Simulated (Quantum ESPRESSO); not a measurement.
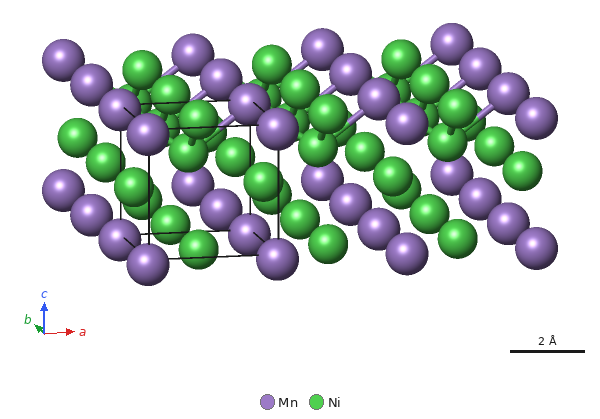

*The input geometry (ball-and-stick view of the cell of the calculation, repeated 3 × 3 × 1, seen slightly off an axis). An atom can appear more than once, as a periodic image.*

Fields calculation, with input and output: MnNi3 (part 1 of 4)

System: MnNi3 (4 atoms in the cell).
Method: Kohn-Sham DFT of a periodic cell, vdW-DF-C09, SSSP 1.3 efficiency PBE, spin-polarised (Quantum ESPRESSO 7.5).

The structure derives from an entry of the Crystallography Open Database.

The program's output
```
This program is part of the open-source Quantum ESPRESSO suite
     for quantum simulation of materials; please cite
         "P. Giannozzi et al., J. Phys.:Condens. Matter 21 395502 (2009);
         "P. Giannozzi et al., J. Phys.:Condens. Matter 29 465901 (2017);
         "P. Giannozzi et al., J. Chem. Phys. 152 154105 (2020);
          URL
     in publications or presentations arising from this work. More details at

     IMPORTANT: XC functional enforced from input :
     Exchange-correlation= VDW-DF-C09
                           (   1   4  16   0   1   0   0)
     Any further DFT definition will be discarded
     Please, verify this is what you really want

     G-vector sticks info
     --------------------
     sticks:   dense  smooth     PW     G-vecs:    dense   smooth      PW
     Sum        2869     949    293               115313    22119    3743

     Using Slab Decomposition

     bravais-lattice index     =            0
     lattice parameter (alat)  =       6.7898  a.u.
     unit-cell volume          =     313.0172 (a.u.)^3
     number of atoms/cell      =            4
     number of atomic types    =            2
     number of electrons       =        69.00
     number of Kohn-Sham states=           49
     kinetic-energy cutoff     =      65.0000  Ry
     charge density cutoff     =     780.0000  Ry
     scf convergence threshold =      8.0E-10
     mixing beta               =       0.3000
     number of iterations used =            8  local-TF  mixing
     Exchange-correlation= VDW-DF-C09
                           (   1   4  16   0   1   0   0)

     celldm(1)=   6.789786  celldm(2)=   0.000000  celldm(3)=   0.000000
     celldm(4)=   0.000000  celldm(5)=   0.000000  celldm(6)=   0.000000

     crystal axes: (cart. coord. in units of alat)
               a(1) = (   1.000000   0.000000   0.000000 )
               a(2) = (   0.000000   1.000000   0.000000 )
               a(3) = (   0.000000   0.000000   1.000000 )

     reciprocal axes: (cart. coord. in units 2 pi/alat)
               b(1) = (  1.000000  0.000000  0.000000 )
               b(2) = (  0.000000  1.000000  0.000000 )
               b(3) = (  0.000000  0.000000  1.000000 )

     PseudoPot. # 1 for Mn read from file:
     mn_pbe_v1.5.uspp.F.UPF
     Pseudo is Ultrasoft + core correction, Zval = 15.0
     Generated by new atomic code, or converted to UPF format
     Using radial grid of  859 points,  6 beta functions with:
                l(1) =   0
                l(2) =   0
                l(3) =   1
                l(4) =   1
                l(5) =   2
                l(6) =   2
     Q(r) pseudized with  8 coefficients,  rinner =    0.950   0.950   0.950
                                                       0.950   0.950

     PseudoPot. # 2 for Ni read from file:
     ni_pbe_v1.4.uspp.F.UPF
     Pseudo is Ultrasoft + core correction, Zval = 18.0
     Generated by new atomic code, or converted to UPF format
     Using radial grid of  865 points,  6 beta functions with:
                l(1) =   0
                l(2) =   0
                l(3) =   1
                l(4) =   1
                l(5) =   2
                l(6) =   2
     Q(r) pseudized with 10 coefficients,  rinner =    0.980   0.980   0.980
                                                       0.980   0.980

     atomic species   valence    mass     pseudopotential
     Mn               15.00    54.93800     Mn( 1.00)
     Ni               18.00    58.69340     Ni( 1.00)

     Starting magnetic structure
     atomic species   magnetization
     Mn              0.267
     Ni              0.056

     No symmetry found

   Cartesian axes

     site n.     atom                  positions (alat units)
         1        Mn     tau(   1) = (   0.9988262   0.0295215   0.9569842  )
         2        Ni     tau(   2) = (   0.9988262   0.5295215   0.4569842  )
         3        Ni     tau(   3) = (   0.5035215   0.9114354   0.6290473  )
         4        Ni     tau(   4) = (   0.4988262   0.5295215   0.9569842  )

     number of k points=    36  Marzari-Vanderbilt smearing, width (Ry)=  0.0073
                       cart. coord. in units 2pi/alat
        k(    1) = (   0.0000000   0.0000000   0.0000000), wk =   0.0156250
        k(    2) = (   0.0000000   0.0000000   0.2500000), wk =   0.0312500
        k(    3) = (   0.0000000   0.0000000  -0.5000000), wk =   0.0156250
        k(    4) = (   0.0000000   0.2500000   0.2500000), wk =   0.0312500
        k(    5) = (   0.0000000   0.2500000  -0.5000000), wk =   0.0312500
        k(    6) = (   0.0000000  -0.5000000  -0.5000000), wk =   0.0156250
        k(    7) = (   0.2500000   0.2500000   0.2500000), wk =   0.0312500
        k(    8) = (   0.2500000   0.2500000  -0.5000000), wk =   0.0312500
        k(    9) = (   0.2500000  -0.5000000  -0.5000000), wk =   0.0312500
        k(   10) = (  -0.5000000  -0.5000000  -0.5000000), wk =   0.0156250
        k(   11) = (   0.2500000   0.0000000   0.0000000), wk =   0.0312500
        k(   12) = (   0.0000000   0.2500000   0.0000000), wk =   0.0312500
        k(   13) = (  -0.5000000   0.0000000   0.0000000), wk =   0.0156250
        k(   14) = (   0.0000000  -0.5000000   0.0000000), wk =   0.0156250
        k(   15) = (   0.0000000  -0.2500000   0.2500000), wk =   0.0312500
        k(   16) = (   0.2500000   0.0000000  -0.2500000), wk =   0.0312500
        k(   17) = (  -0.2500000   0.0000000  -0.2500000), wk =   0.0312500
        k(   18) = (   0.2500000  -0.2500000   0.0000000), wk =   0.0312500
        k(   19) = (  -0.2500000  -0.2500000   0.0000000), wk =   0.0312500
        k(   20) = (   0.2500000   0.0000000   0.5000000), wk =   0.0312500
        k(   21) = (  -0.5000000  -0.2500000   0.0000000), wk =   0.0312500
        k(   22) = (   0.0000000  -0.5000000   0.2500000), wk =   0.0312500
        k(   23) = (   0.2500000  -0.5000000   0.0000000), wk =   0.0312500
        k(   24) = (  -0.5000000   0.0000000   0.2500000), wk =   0.0312500
        k(   25) = (  -0.5000000   0.0000000   0.5000000), wk =   0.0156250
        k(   26) = (  -0.5000000   0.5000000   0.0000000), wk =   0.0156250
        k(   27) = (  -0.2500000  -0.2500000   0.2500000), wk =   0.0312500
        k(   28) = (  -0.2500000   0.2500000  -0.2500000), wk =   0.0312500
        k(   29) = (   0.2500000  -0.2500000  -0.2500000), wk =   0.0312500
        k(   30) = (  -0.2500000   0.2500000   0.5000000), wk =   0.0312500
        k(   31) = (  -0.5000000  -0.2500000   0.2500000), wk =   0.0312500
        k(   32) = (   0.5000000  -0.2500000  -0.2500000), wk =   0.0312500
        k(   33) = (  -0.2500000  -0.5000000   0.2500000), wk =   0.0312500
        k(   34) = (  -0.2500000   0.5000000  -0.2500000), wk =   0.0312500
        k(   35) = (  -0.5000000   0.2500000   0.5000000), wk =   0.0312500
        k(   36) = (  -0.5000000   0.5000000   0.2500000), wk =   0.0312500

     Dense  grid:   115313 G-vectors     FFT dimensions: (  64,  64,  64)

     Smooth grid:    22119 G-vectors     FFT dimensions: (  36,  36,  36)

     Check: negative core charge=   -0.000011
     Generating pointlists ...
     new r_m :   0.2498 (alat units)  1.6963 (a.u.) for type    1
     new r_m :   0.2077 (alat units)  1.4099 (a.u.) for type    2

     Initial potential from superposition of free atoms

     starting charge      62.4999, renormalised to      69.0000

     %%%%%%%%%%%%%%%%%%%%%%%%%%%%%%%%%%%%%%%%%%%%%%%%%%%%%%%%%%%%%%%%%%%%%%%%
     %                                                                      %
     % You are using vdW-DF, which was implemented by the Thonhauser group. %
     % Please cite the following two papers that made this development      %
     % possible and the two reviews that describe the various versions:     %
     %                                                                      %
     %   T. Thonhauser et al., PRL 115, 136402 (2015).                      %
     %   T. Thonhauser et al., PRB 76, 125112 (2007).                       %
     %   K. Berland et al., Rep. Prog. Phys. 78, 066501 (2015).             %
     %   D.C. Langreth et al., J. Phys.: Condens. Matter 21, 084203 (2009). %
     %                                                                      %
     % If you are calculating stress with vdW-DF, please also cite:         %
     %                                                                      %
     %   R. Sabatini et al., J. Phys.: Condens. Matter 24, 424209 (2012).   %
     %   C.M. Frostenson et al., Electr. Struct. 4, 014001 (2022).          %
     %                                                                      %
     %%%%%%%%%%%%%%%%%%%%%%%%%%%%%%%%%%%%%%%%%%%%%%%%%%%%%%%%%%%%%%%%%%%%%%%%

     %%%%%%%%%%%%%%%%%%%%%%%%%%%%%%%%%%%%%%%%%%%%%%%%%%%%%%%%%%%%%%%%%%%%%%%%
     %                                                                      %
     %  vdW-DF NEWS:                                                        %
     %                                                                      %
     %  * vdW-DF3 is now available. DOI: 10.1021/acs.jctc.0c00471           %
     %    use with input_dft = 'vdW-DF3-opt1' or 'vdW-DF3-opt2'             %
     %                                                                      %
     %  * Unscreened and range-separated hybrid vdW-DF-cx functionals       %
     %    DOI: 10.1063/1.4986522 and 10.1088/1361-648X/ac2ad2               %
     %    use with input_dft = 'vdW-DF-cx0'    and 'vdW-DF-ahcx'            %
     %  * Unscreened and range-separated hybrid vdW-DF2-b86r functionals    %
     %    DOI: 10.1063/1.4986522 and DOI: 10.1103/PhysRevX.12.041003        %
     %    use with input_dft = 'vdW-DF2-br0' and 'vdW-DF2-ahbr'             %
     %                                                                      %
     %%%%%%%%%%%%%%%%%%%%%%%%%%%%%%%%%%%%%%%%%%%%%%%%%%%%%%%%%%%%%%%%%%%%%%%%

     Starting wfcs are   52 atomic wfcs

     Self-consistent Calculation

     iteration #  1     ecut=    65.00 Ry     beta= 0.30
     Davidson diagonalization with overlap
     ethr =  1.00E-02,  avg # of iterations =  4.6

     total energy              =   -1239.66810673 Ry
     estimated scf accuracy    <     100.60465907 Ry

     total magnetization       =     2.07 Bohr mag/cell
     absolute magnetization    =     2.08 Bohr mag/cell

     iteration #  2     ecut=    65.00 Ry     beta= 0.30
     Davidson diagonalization with overlap
     ethr =  1.00E-02,  avg # of iterations =  3.1

     total energy              =   -1237.89949516 Ry
     estimated scf accuracy    <      20.06172798 Ry

     total magnetization       =     2.86 Bohr mag/cell
     absolute magnetization    =     2.94 Bohr mag/cell

     iteration #  3     ecut=    65.00 Ry     beta= 0.30
     Davidson diagonalization with overlap
     ethr =  1.00E-02,  avg # of iterations =  2.0

     total energy              =   -1239.42150908 Ry
     estimated scf accuracy    <       3.10550363 Ry

     total magnetization       =     2.83 Bohr mag/cell
     absolute magnetization    =     2.90 Bohr mag/cell

     iteration #  4     ecut=    65.00 Ry     beta= 0.30
     Davidson diagonalization with overlap
     ethr =  4.50E-03,  avg # of iterations =  2.0

     total energy              =   -1239.52018940 Ry
     estimated scf accuracy    <      11.83719730 Ry

     total magnetization       =     3.13 Bohr mag/cell
     absolute magnetization    =     3.24 Bohr mag/cell

     iteration #  5     ecut=    65.00 Ry     beta= 0.30
     Davidson diagonalization with overlap
     ethr =  4.50E-03,  avg # of iterations =  1.0

     total energy              =   -1239.87818785 Ry
     estimated scf accuracy    <       0.24300798 Ry

     total magnetization       =     4.43 Bohr mag/cell
     absolute magnetization    =     4.53 Bohr mag/cell

     iteration #  6     ecut=    65.00 Ry     beta= 0.30
     Davidson diagonalization with overlap
     ethr =  3.52E-04,  avg # of iterations =  2.2

     total energy              =   -1239.89070054 Ry
     estimated scf accuracy    <       0.22405360 Ry

     total magnetization       =     3.79 Bohr mag/cell
     absolute magnetization    =     3.91 Bohr mag/cell

     iteration #  7     ecut=    65.00 Ry     beta= 0.30
     Davidson diagonalization with overlap
     ethr =  3.25E-04,  avg # of iterations =  1.1

     total energy              =   -1239.89718238 Ry
     estimated scf accuracy    <       0.02416861 Ry

     total magnetization       =     4.13 Bohr mag/cell
     absolute magnetization    =     4.26 Bohr mag/cell

     iteration #  8     ecut=    65.00 Ry     beta= 0.30
     Davidson diagonalization with overlap
     ethr =  3.50E-05,  avg # of iterations =  3.5

     total energy              =   -1239.90644604 Ry
     estimated scf accuracy    <       0.08888356 Ry

     total magnetization       =     4.70 Bohr mag/cell
     absolute magnetization    =     4.84 Bohr mag/cell

     iteration #  9     ecut=    65.00 Ry     beta= 0.30
     Davidson diagonalization with overlap
     ethr =  3.50E-05,  avg # of iterations =  1.0

     total energy              =   -1239.90634150 Ry
     estimated scf accuracy    <       0.09366962 Ry

     total magnetization       =     4.94 Bohr mag/cell
     absolute magnetization    =     5.11 Bohr mag/cell

     iteration # 10     ecut=    65.00 Ry     beta= 0.30
     Davidson diagonalization with overlap
     ethr =  3.50E-05,  avg # of iterations =  1.0

     total energy              =   -1239.90523647 Ry
     estimated scf accuracy    <       0.04454254 Ry

     total magnetization       =     5.04 Bohr mag/cell
     absolute magnetization    =     5.22 Bohr mag/cell

     iteration # 11     ecut=    65.00 Ry     beta= 0.30
     Davidson diagonalization with overlap
     ethr =  3.50E-05,  avg # of iterations =  1.3

     total energy              =   -1239.90703468 Ry
     estimated scf accuracy    <       0.00549946 Ry

     total magnetization       =     5.21 Bohr mag/cell
     absolute magnetization    =     5.41 Bohr mag/cell

     iteration # 12     ecut=    65.00 Ry     beta= 0.30
     Davidson diagonalization with overlap
     ethr =  7.97E-06,  avg # of iterations =  1.4

     total energy              =   -1239.90739780 Ry
     estimated scf accuracy    <       0.00037216 Ry

     total magnetization       =     5.18 Bohr mag/cell
     absolute magnetization    =     5.39 Bohr mag/cell

     iteration # 13     ecut=    65.00 Ry     beta= 0.30
     Davidson diagonalization with overlap
     ethr =  5.39E-07,  avg # of iterations =  1.9

     total energy              =   -1239.90749667 Ry
     estimated scf accuracy    <       0.00031606 Ry

     total magnetization       =     5.22 Bohr mag/cell
     absolute magnetization    =     5.44 Bohr mag/cell

     iteration # 14     ecut=    65.00 Ry     beta= 0.30
     Davidson diagonalization with overlap
     ethr =  4.58E-07,  avg # of iterations =  1.0

     negative rho (up, down):  0.000E+00 8.437E-07

     total energy              =   -1239.90754878 Ry
     estimated scf accuracy    <       0.00002743 Ry

     total magnetization       =     5.28 Bohr mag/cell
     absolute magnetization    =     5.50 Bohr mag/cell

     iteration # 15     ecut=    65.00 Ry     beta= 0.30
     Davidson diagonalization with overlap
     ethr =  3.97E-08,  avg # of iterations =  1.6

     negative rho (up, down):  0.000E+00 6.564E-07

     total energy              =   -1239.90754971 Ry
     estimated scf accuracy    <       0.00002796 Ry

     total magnetization       =     5.30 Bohr mag/cell
     absolute magnetization    =     5.52 Bohr mag/cell

     iteration # 16     ecut=    65.00 Ry     beta= 0.30
     Davidson diagonalization with overlap
     ethr =  3.97E-08,  avg # of iterations =  1.2

     negative rho (up, down):  0.000E+00 9.415E-07

     total energy              =   -1239.90755493 Ry
     estimated scf accuracy    <       0.00003314 Ry

     total magnetization       =     5.31 Bohr mag/cell
     absolute magnetization    =     5.54 Bohr mag/cell

     iteration # 17     ecut=    65.00 Ry     beta= 0.30
     Davidson diagonalization with overlap
     ethr =  3.97E-08,  avg # of iterations =  1.0

     negative rho (up, down):  0.000E+00 7.447E-07

     total energy              =   -1239.90755704 Ry
     estimated scf accuracy    <       0.00000039 Ry

     total magnetization       =     5.31 Bohr mag/cell
     absolute magnetization    =     5.54 Bohr mag/cell

     iteration # 18     ecut=    65.00 Ry     beta= 0.30
     Davidson diagonalization with overlap
     ethr =  5.71E-10,  avg # of iterations =  1.3

     negative rho (up, down):  0.000E+00 6.905E-07

     total energy              =   -1239.90755708 Ry
     estimated scf accuracy    <       0.00000014 Ry

     total magnetization       =     5.31 Bohr mag/cell
     absolute magnetization    =     5.54 Bohr mag/cell

     iteration # 19     ecut=    65.00 Ry     beta= 0.30
     Davidson diagonalization with overlap
     ethr =  2.09E-10,  avg # of iterations =  1.1

     negative rho (up, down):  0.000E+00 6.887E-07

     total energy              =   -1239.90755711 Ry
     estimated scf accuracy    <       0.00000003 Ry

     total magnetization       =     5.31 Bohr mag/cell
     absolute magnetization    =     5.54 Bohr mag/cell

     iteration # 20     ecut=    65.00 Ry     beta= 0.30
     Davidson diagonalization with overlap
     ethr =  5.02E-11,  avg # of iterations =  1.0

     negative rho (up, down):  0.000E+00 7.285E-07

     total energy              =   -1239.90755711 Ry
     estimated scf accuracy    <       0.00000001 Ry

     total magnetization       =     5.31 Bohr mag/cell
     absolute magnetization    =     5.54 Bohr mag/cell

     iteration # 21     ecut=    65.00 Ry     beta= 0.30
     Davidson diagonalization with overlap
     ethr =  1.99E-11,  avg # of iterations =  1.5

     negative rho (up, down):  0.000E+00 7.561E-07

     total energy              =   -1239.90755711 Ry
     estimated scf accuracy    <          2.7E-09 Ry

     total magnetization       =     5.31 Bohr mag/cell
     absolute magnetization    =     5.54 Bohr mag/cell

     iteration # 22     ecut=    65.00 Ry     beta= 0.30
     Davidson diagonalization with overlap
     ethr =  3.92E-12,  avg # of iterations =  1.8

     negative rho (up, down):  0.000E+00 7.584E-07
```

The Quantum ESPRESSO run behind this (4 atoms in its input) took 13 min (wall time) on one thread of Intel Xeon Platinum 8259CL (Skylake/Cascade Lake). The host was shared with other jobs.
